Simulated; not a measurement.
C8H10N2Ni (charge −1): geometry relaxation

C8H10N2Ni (Ni(dadMe)(CCH)2), charge −1, multiplicity 2, computed with UKS PBE0-D4/def2-SVP.

The geometry: PBE0-D4/def2-SVP start. Figures and captions count atoms from 1; the log counts them from 0 in places.

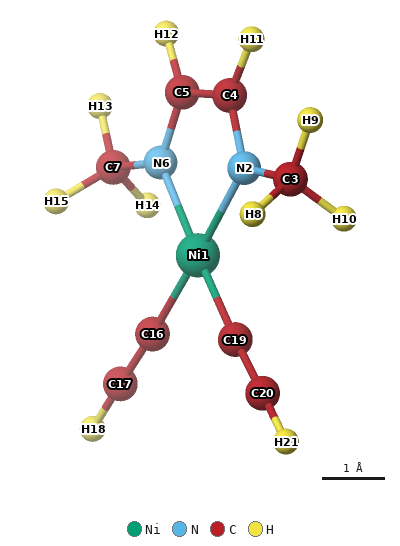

*The input geometry (ball-and-stick view, seen at a tilt; atoms are numbered from 1 in the order of the input). Sticks mark near contacts.*

Input file
```yaml
crystal:
  periodic: [false, false, false]
  atoms:
    - {symbol: Ni, position_ang: [-0.426841, -0.428135, -0.002708]}
    - {symbol: N, position_ang: [1.510285, -0.295376, 0.001406]}
    - {symbol: C, position_ang: [2.433337, -1.398351, 0.000105]}
    - {symbol: C, position_ang: [1.939024, 0.915190, 0.011001]}
    - {symbol: C, position_ang: [0.908434, 1.942254, 0.012066]}
    - {symbol: N, position_ang: [-0.300667, 1.509331, 0.010662]}
    - {symbol: C, position_ang: [-1.406867, 2.428488, 0.012559]}
    - {symbol: H, position_ang: [2.226696, -2.032098, 0.874086]}
    - {symbol: H, position_ang: [3.482234, -1.061800, 0.001319]}
    - {symbol: H, position_ang: [2.226826, -2.030605, -0.874825]}
    - {symbol: H, position_ang: [3.008523, 1.166373, 0.014234]}
    - {symbol: H, position_ang: [1.155953, 3.012593, 0.017963]}
    - {symbol: H, position_ang: [-1.074076, 3.478555, 0.018639]}
    - {symbol: H, position_ang: [-2.036623, 2.224342, -0.864841]}
    - {symbol: H, position_ang: [-2.041639, 2.215139, 0.884046]}
    - {symbol: C, position_ang: [-2.244754, -0.484023, 0.002495]}
    - {symbol: C, position_ang: [-3.467971, -0.452595, 0.009717]}
    - {symbol: H, position_ang: [-4.542919, -0.450480, 0.015883]}
    - {symbol: C, position_ang: [-0.476500, -2.246065, -0.026674]}
    - {symbol: C, position_ang: [-0.439087, -3.468956, -0.048933]}
    - {symbol: H, position_ang: [-0.433377, -4.543759, -0.068190]}
basis:
  gaussian: {orbitals: def2-SVP}
total_charge: -1
magnetization: {spin_polarized: true, initial_magnetization: 1}
hamiltonian: {xc: pbe0, dispersion: d4}
scf: {lower_state_search: "off"}
output: {orbitals: {seedname: orbitals}}
relax: {f_tol: 0.03, max_steps: 70}
```

Run on 4 threads of AMD EPYC, 54 GiB of memory available, shared host.

Launch command:
```bash
dft run in.yaml --threads 4 --pin off --events-out ev --progress --plain --max-ram 9574MiB
```

The program's output
```
Functional definition: PBE0
  name "PBE0"
  cite "Adamo & Barone, J. Chem. Phys. 110, 6158 (1999) doi:10.1063/1.478522"
  cite "Perdew, Burke & Ernzerhof, Phys. Rev. Lett. 77, 3865 (1996) doi:10.1103/PhysRevLett.77.3865"
  parent pbe
  parameter a = 0.25
  parameter kappa = 0.804
  parameter beta = 0.06672455060314922
  exchange = (1 - a)*pbe_x(kappa = kappa, mu = beta*pi^2/3) + a*exact_x
  correlation = pbe_c(beta = beta)
these checks for a lower state are left out or cut short: stability, starts, cluster_reference, orbital_swaps, neighbouring_geometries, increment
2570 factors; integrals over basis functions are off by at most 3.9e-4 eV
mean field evaluation 1: about -52432.5942 eV, gradient 5.6e1 eV
mean field evaluation 2: about -52381.4314 eV, gradient 1.3e2 eV
mean field evaluation 4: about -52445.4485 eV, gradient 8.5e0 eV
mean field evaluation 8: about -52445.8817 eV, gradient 7.7e-1 eV
mean field evaluation 16: about -52445.8853 eV, gradient 2.6e-3 eV
mean field evaluation 32: about -52445.8853 eV, gradient 5.9e-6 eV
mean field -52445.88534264 eV, -1927.3507372442 hartree, gradient 5.9e-6 eV, S^2 0.757493; 0 other end points of the search recorded, 0 dependent functions left out
the calculation of the forces begins
reference -52445.88538392 eV, -1927.3507387610 hartree; 51, 50 occupied and 170, 171 virtual orbitals, 2570 factors
relax step   1: F+E_penalty+E_count = -52446.51138701 eV  Δ(F+E_penalty+E_count) = +0.000e0 eV  max|allowed force component| = 3.609e0 eV/Å  Δτ_max = 0.0000 Å  (26 SCF iters, accepted)
these checks for a lower state are left out or cut short: stability, starts, cluster_reference, orbital_swaps, neighbouring_geometries, increment
2570 factors; integrals over basis functions are off by at most 4.1e-4 eV
mean field -52446.05845325 eV, -1927.3570989418 hartree, gradient 5.4e-6 eV, S^2 0.759091; 0 other end points of the search recorded, 0 dependent functions left out
the calculation of the forces begins
reference -52446.05849448 eV, -1927.3571004567 hartree; 51, 50 occupied and 170, 171 virtual orbitals, 2570 factors
relax step   2: F+E_penalty+E_count = -52446.68205789 eV  Δ(F+E_penalty+E_count) = -1.707e-1 eV  max|allowed force component| = 1.299e0 eV/Å  Δτ_max = 0.0423 Å  (32 SCF iters, accepted)
these checks for a lower state are left out or cut short: stability, starts, cluster_reference, orbital_swaps, neighbouring_geometries, increment
2570 factors; integrals over basis functions are off by at most 4.1e-4 eV
mean field -52446.09019265 eV, -1927.3582653431 hartree, gradient 4.5e-6 eV, S^2 0.760038; 0 other end points of the search recorded, 0 dependent functions left out
the calculation of the forces begins
reference -52446.09023384 eV, -1927.3582668569 hartree; 51, 50 occupied and 170, 171 virtual orbitals, 2570 factors
relax step   3: F+E_penalty+E_count = -52446.71221346 eV  Δ(F+E_penalty+E_count) = -3.016e-2 eV  max|allowed force component| = 1.598e-1 eV/Å  Δτ_max = 0.0317 Å  (31 SCF iters, accepted)
these checks for a lower state are left out or cut short: stability, starts, cluster_reference, orbital_swaps, neighbouring_geometries, increment
2570 factors; integrals over basis functions are off by at most 4.1e-4 eV
mean field -52446.09229715 eV, -1927.3583426820 hartree, gradient 3.9e-6 eV, S^2 0.760071; 0 other end points of the search recorded, 0 dependent functions left out
the calculation of the forces begins
reference -52446.09233836 eV, -1927.3583441964 hartree; 51, 50 occupied and 170, 171 virtual orbitals, 2570 factors
relax step   4: F+E_penalty+E_count = -52446.71373540 eV  Δ(F+E_penalty+E_count) = -1.522e-3 eV  max|allowed force component| = 1.444e-1 eV/Å  Δτ_max = 0.0076 Å  (22 SCF iters, accepted)
these checks for a lower state are left out or cut short: stability, starts, cluster_reference, orbital_swaps, neighbouring_geometries, increment
2570 factors; integrals over basis functions are off by at most 4.1e-4 eV
mean field -52446.09256884 eV, -1927.3583526667 hartree, gradient 2.1e-6 eV, S^2 0.760048; 0 other end points of the search recorded, 0 dependent functions left out
the calculation of the forces begins
reference -52446.09261006 eV, -1927.3583541812 hartree; 51, 50 occupied and 170, 171 virtual orbitals, 2570 factors
relax step   5: F+E_penalty+E_count = -52446.71411059 eV  Δ(F+E_penalty+E_count) = -3.752e-4 eV  max|allowed force component| = 1.972e-2 eV/Å  Δτ_max = 0.0030 Å  (25 SCF iters, accepted)
```

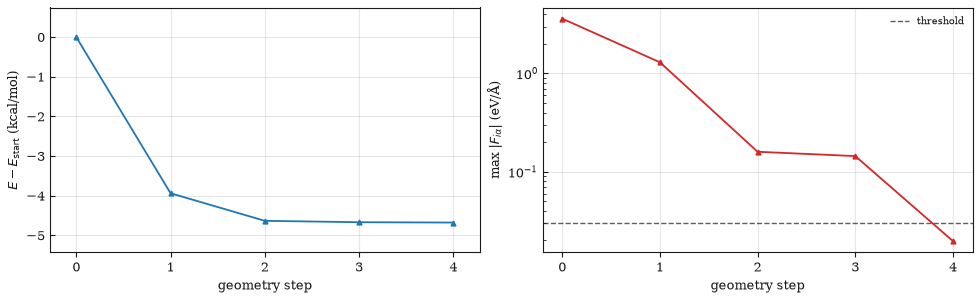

*Progress of the relaxation, step by step (the first geometry is step 0 here and step 1 in the log).*

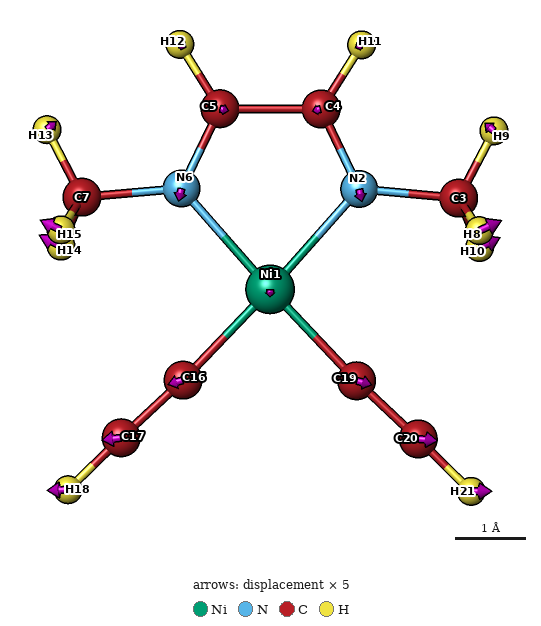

*The starting structure with the displacements as pink arrows, magnified 5 times (ball-and-stick view, seen at a tilt). The two geometries are laid on each other by the best rigid fit.*

After 4 geometry steps the energy has fallen by 4.67 kcal/mol. The largest force component goes from 3.6 to 0.02 eV/Å. The largest moves after the best rigid fit, 0.074 Å, are those of H8 and H14. By element the largest moves are H 0.074 Å, C 0.059 Å, N 0.040 Å, Ni 0.024 Å. Distances before and after: C4–C5 1.455 → 1.401 Å, C5–N6 1.284 → 1.329 Å, Ni1–C16 1.819 → 1.843 Å, N2–C3 1.438 → 1.429 Å. Among the angles that change: C16–Ni1–C19 86.7° → 89.2°, N6–C7–H14 108.7° → 111.0°, Ni1–N2–C3 126.0° → 128.1°. (Atoms are counted from 1 in the order of the input.)

```
Total energy: -52446.71415180 eV, -1927.3811954189 hartree
Atom 0 at    -0.443811    -0.445343    -0.003930 Å, force     0.008429     0.008638     0.000544 eV/Å
Atom 1 at     1.488932    -0.329501    -0.000456 Å, force    -0.019713     0.019707    -0.000247 eV/Å
Atom 2 at     2.436775    -1.399333    -0.005079 Å, force     0.006249    -0.005338    -0.000038 eV/Å
Atom 3 at     1.915045     0.929672     0.009743 Å, force    -0.012874     0.009631     0.000509 eV/Å
Atom 4 at     0.922869     1.918308     0.015740 Å, force     0.009648    -0.012859    -0.000535 eV/Å
Atom 5 at    -0.334816     1.487729     0.010968 Å, force     0.019721    -0.019597     0.000475 eV/Å
Atom 6 at    -1.408038     2.431730     0.015458 Å, force    -0.005355     0.006261     0.000100 eV/Å
Atom 7 at     2.296373    -2.056810     0.870165 Å, force    -0.001160     0.000696    -0.000427 eV/Å
Atom 8 at     3.479358    -1.024407    -0.005563 Å, force    -0.000798     0.000857    -0.000151 eV/Å
Atom 9 at     2.292893    -2.051671    -0.883373 Å, force    -0.000878     0.000662    -0.000055 eV/Å
Atom 10 at     2.987411     1.173840     0.013387 Å, force     0.000147    -0.008341    -0.000123 eV/Å
Atom 11 at     1.163237     2.991509     0.023679 Å, force    -0.008345     0.000112     0.000065 eV/Å
Atom 12 at    -1.036861     3.475606     0.025445 Å, force     0.000866    -0.000806     0.000148 eV/Å
Atom 13 at    -2.059571     2.294851    -0.864715 Å, force     0.000694    -0.001100     0.000289 eV/Å
Atom 14 at    -2.065290     2.279692     0.888764 Å, force     0.000672    -0.000943    -0.000094 eV/Å
Atom 15 at    -2.286481    -0.460965    -0.002139 Å, force     0.003945    -0.000016     0.000763 eV/Å
Atom 16 at    -3.513952    -0.416089     0.001498 Å, force    -0.001794     0.001526    -0.000813 eV/Å
Atom 17 at    -4.588121    -0.406490     0.004348 Å, force     0.000289    -0.001534    -0.000313 eV/Å
Atom 18 at    -0.452866    -2.287960    -0.022913 Å, force     0.001538     0.003980    -0.002375 eV/Å
Atom 19 at    -0.403012    -3.515144    -0.038786 Å, force    -0.000602    -0.001843     0.002024 eV/Å
Atom 20 at    -0.390082    -4.589201    -0.052231 Å, force    -0.000677     0.000308     0.000254 eV/Å
Dipole moment:     0.849198     0.852411     0.007989 e Å
Checks for a lower state left out: stability, starts, cluster_reference, orbital_swaps, neighbouring_geometries, increment
```

Trajectory as extended XYZ (Å, eV, eV/Å), 5 frames, from step=1 to step=5
```
21
Properties=species:S:1:pos:R:3:forces:R:3 step=1 energy=-52446.51139
Ni   -0.4268   -0.4281   -0.0027    0.2450   0.2472   0.0025
N     1.5103   -0.2954    0.0014   -0.6032  -2.4944  -0.0150
C     2.4333   -1.3984    0.0001   -0.6595   0.2565   0.0042
C     1.9390    0.9152    0.0110   -0.5167   3.6070  -0.0002
C     0.9084    1.9423    0.0121    3.6094  -0.5042   0.0221
N    -0.3007    1.5093    0.0107   -2.4929  -0.6121  -0.0081
C    -1.4069    2.4285    0.0126    0.2585  -0.6580  -0.0062
H     2.2267   -2.0321    0.8741    0.1792  -0.1549   0.0800
H     3.4822   -1.0618    0.0013    0.1575   0.0120  -0.0013
H     2.2268   -2.0306   -0.8748    0.1772  -0.1504  -0.0805
H     3.0085    1.1664    0.0142    0.0872   0.0352   0.0019
H     1.1560    3.0126    0.0180    0.0349   0.0874  -0.0008
H    -1.0741    3.4786    0.0186    0.0119   0.1579   0.0019
H    -2.0366    2.2243   -0.8648   -0.1543   0.1786  -0.0795
H    -2.0416    2.2151    0.8840   -0.1527   0.1763   0.0813
C    -2.2448   -0.4840    0.0025    0.1681   0.1582   0.0004
C    -3.4680   -0.4526    0.0097   -0.5427   0.0094   0.0020
H    -4.5429   -0.4505    0.0159    0.0374  -0.0147  -0.0009
C    -0.4765   -2.2461   -0.0267    0.1616   0.1667   0.0013
C    -0.4391   -3.4690   -0.0489    0.0077  -0.5417  -0.0065
H    -0.4334   -4.5438   -0.0682   -0.0137   0.0381   0.0016
21
Properties=species:S:1:pos:R:3:forces:R:3 step=2 energy=-52446.68206
Ni   -0.4372   -0.4385   -0.0032    0.2545   0.2560   0.0026
N     1.5001   -0.3130    0.0008   -0.1551  -0.9003  -0.0075
C     2.4307   -1.4068   -0.0012   -0.2505   0.2224   0.0009
C     1.9302    0.9286    0.0088   -0.3730   1.2975   0.0165
C     0.9218    1.9334    0.0150    1.2990  -0.3685  -0.0089
N    -0.3183    1.4991    0.0105   -0.8999  -0.1583  -0.0006
C    -1.4153    2.4259    0.0131    0.2231  -0.2494  -0.0015
H     2.2624   -2.0548    0.8746    0.0552  -0.0255   0.0198
H     3.4769   -1.0506   -0.0018    0.0806  -0.0101  -0.0004
H     2.2598   -2.0532   -0.8773    0.0553  -0.0270  -0.0221
H     3.0004    1.1849    0.0126    0.0079  -0.0554  -0.0008
H     1.1744    3.0046    0.0212   -0.0555   0.0078   0.0006
H    -1.0629    3.4733    0.0217   -0.0103   0.0805   0.0006
H    -2.0588    2.2604   -0.8666   -0.0252   0.0553  -0.0195
H    -2.0651    2.2476    0.8853   -0.0278   0.0549   0.0225
C    -2.2632   -0.4696    0.0011   -0.2524   0.0604   0.0023
C    -3.4913   -0.4284    0.0075    0.0224  -0.0032  -0.0012
H    -4.5654   -0.4198    0.0128    0.0002  -0.0073  -0.0006
C    -0.4618   -2.2645   -0.0255    0.0647  -0.2522  -0.0069
C    -0.4149   -3.4922   -0.0460   -0.0070   0.0221   0.0033
H    -0.4028   -4.5662   -0.0637   -0.0062   0.0004   0.0008
21
Properties=species:S:1:pos:R:3:forces:R:3 step=3 energy=-52446.71221
Ni   -0.4465   -0.4480   -0.0037    0.1294   0.1302   0.0016
N     1.4890   -0.3281    0.0004   -0.0160  -0.0893   0.0003
C     2.4361   -1.4000   -0.0034   -0.0085   0.0295   0.0044
C     1.9136    0.9305    0.0108    0.1060  -0.0196  -0.0098
C     0.9237    1.9169    0.0142   -0.0200   0.1059   0.0103
N    -0.3334    1.4879    0.0102   -0.0894  -0.0163  -0.0005
C    -1.4087    2.4311    0.0142    0.0297  -0.0082  -0.0043
H     2.2937   -2.0567    0.8725    0.0031   0.0062  -0.0093
H     3.4791   -1.0258   -0.0035   -0.0056  -0.0068  -0.0005
H     2.2910   -2.0525   -0.8817    0.0022   0.0065   0.0071
H     2.9845    1.1836    0.0147   -0.0033  -0.0563  -0.0001
H     1.1731    2.9886    0.0214   -0.0563  -0.0035  -0.0001
H    -1.0381    3.4754    0.0235   -0.0068  -0.0057   0.0002
H    -2.0599    2.2921   -0.8662    0.0064   0.0031   0.0093
H    -2.0656    2.2781    0.8880    0.0064   0.0022  -0.0070
C    -2.2827   -0.4655   -0.0004    0.0740   0.0046   0.0001
C    -3.5086   -0.4203    0.0047   -0.1598   0.0065  -0.0003
H    -4.5827   -0.4097    0.0090   -0.0012  -0.0023  -0.0004
C    -0.4575   -2.2842   -0.0242    0.0068   0.0736  -0.0015
C    -0.4070   -3.5097   -0.0424    0.0042  -0.1593   0.0002
H    -0.3931   -4.5837   -0.0579   -0.0012  -0.0012   0.0005
21
Properties=species:S:1:pos:R:3:forces:R:3 step=4 energy=-52446.71373
Ni   -0.4448   -0.4463   -0.0039    0.0408   0.0412   0.0009
N     1.4893   -0.3305   -0.0001   -0.0244   0.0361  -0.0011
C     2.4377   -1.3998   -0.0042    0.0105  -0.0061  -0.0011
C     1.9144    0.9293    0.0095   -0.0075  -0.0030   0.0045
C     0.9225    1.9177    0.0158   -0.0029  -0.0075  -0.0046
N    -0.3358    1.4882    0.0106    0.0361  -0.0242   0.0015
C    -1.4085    2.4326    0.0148   -0.0062   0.0105   0.0011
H     2.2977   -2.0570    0.8715   -0.0016   0.0020  -0.0033
H     3.4803   -1.0246   -0.0050   -0.0057   0.0004   0.0000
H     2.2941   -2.0526   -0.8824   -0.0009   0.0010   0.0027
H     2.9862    1.1766    0.0132   -0.0007  -0.0227  -0.0003
H     1.1660    2.9903    0.0236   -0.0227  -0.0008   0.0001
H    -1.0370    3.4766    0.0248    0.0004  -0.0057  -0.0001
H    -2.0599    2.2961   -0.8657    0.0020  -0.0016   0.0032
H    -2.0660    2.2810    0.8881    0.0010  -0.0010  -0.0028
C    -2.2857   -0.4620   -0.0014   -0.1444   0.0047   0.0013
C    -3.5145   -0.4167    0.0029    0.1282  -0.0022  -0.0013
H    -4.5886   -0.4065    0.0064   -0.0031  -0.0019  -0.0004
C    -0.4539   -2.2872   -0.0234    0.0072  -0.1439  -0.0047
C    -0.4035   -3.5156   -0.0403   -0.0052   0.1277   0.0040
H    -0.3900   -4.5896   -0.0547   -0.0010  -0.0031   0.0004
21
Properties=species:S:1:pos:R:3:forces:R:3 step=5 energy=-52446.71411
Ni   -0.4438   -0.4453   -0.0039    0.0084   0.0086   0.0005
N     1.4889   -0.3295   -0.0005   -0.0197   0.0197  -0.0002
C     2.4368   -1.3993   -0.0051    0.0062  -0.0053   0.0000
C     1.9150    0.9297    0.0097   -0.0129   0.0096   0.0005
C     0.9229    1.9183    0.0157    0.0096  -0.0129  -0.0005
N    -0.3348    1.4877    0.0110    0.0197  -0.0196   0.0005
C    -1.4080    2.4317    0.0155   -0.0054   0.0063   0.0001
H     2.2964   -2.0568    0.8702   -0.0012   0.0007  -0.0004
H     3.4794   -1.0244   -0.0056   -0.0008   0.0009  -0.0002
H     2.2929   -2.0517   -0.8834   -0.0009   0.0007  -0.0001
H     2.9874    1.1738    0.0134    0.0001  -0.0083  -0.0001
H     1.1632    2.9915    0.0237   -0.0083   0.0001   0.0001
H    -1.0369    3.4756    0.0254    0.0009  -0.0008   0.0001
H    -2.0596    2.2949   -0.8647    0.0007  -0.0011   0.0003
H    -2.0653    2.2797    0.8888    0.0007  -0.0009  -0.0001
C    -2.2865   -0.4610   -0.0021    0.0039   0.0000   0.0008
C    -3.5140   -0.4161    0.0015   -0.0018   0.0015  -0.0008
H    -4.5881   -0.4065    0.0043    0.0003  -0.0015  -0.0003
C    -0.4529   -2.2880   -0.0229    0.0015   0.0040  -0.0024
C    -0.4030   -3.5151   -0.0388   -0.0006  -0.0018   0.0020
H    -0.3901   -4.5892   -0.0522   -0.0007   0.0003   0.0003
```

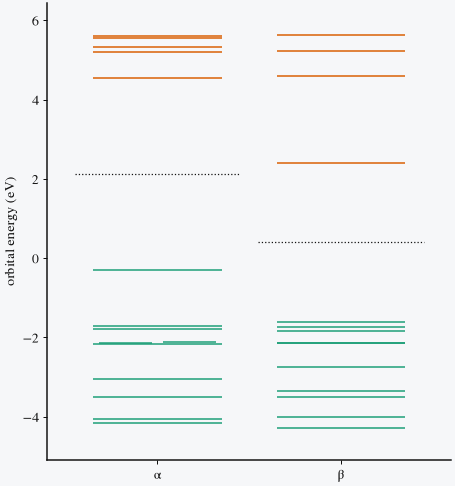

*Orbital energies near the frontier for α and β spins; the dotted line parts filled from empty levels, and levels within 0.02 eV of each other stand side by side.*

α: highest filled −0.30 eV, lowest empty 4.55 eV, 4.85 eV apart; β: highest filled −1.61 eV, lowest empty 2.41 eV, 4.02 eV apart.

Results in brief

| quantity | value |
| --- | --- |
| outcome | converged |
| total energy | −52446.7142 eV |
| mean-field energy | −52446.0926 eV |
| dispersion energy | −0.6215 eV |
| ⟨S²⟩ | 0.760 |
| HOMO (either spin) | −0.30 eV |
| LUMO (either spin) | 2.41 eV |
| largest force (length of the vector) at the end | 0.028 eV/Å |
| wall time | 22 s (CPU time 82 s) |
| peak memory | 1.1 GiB |
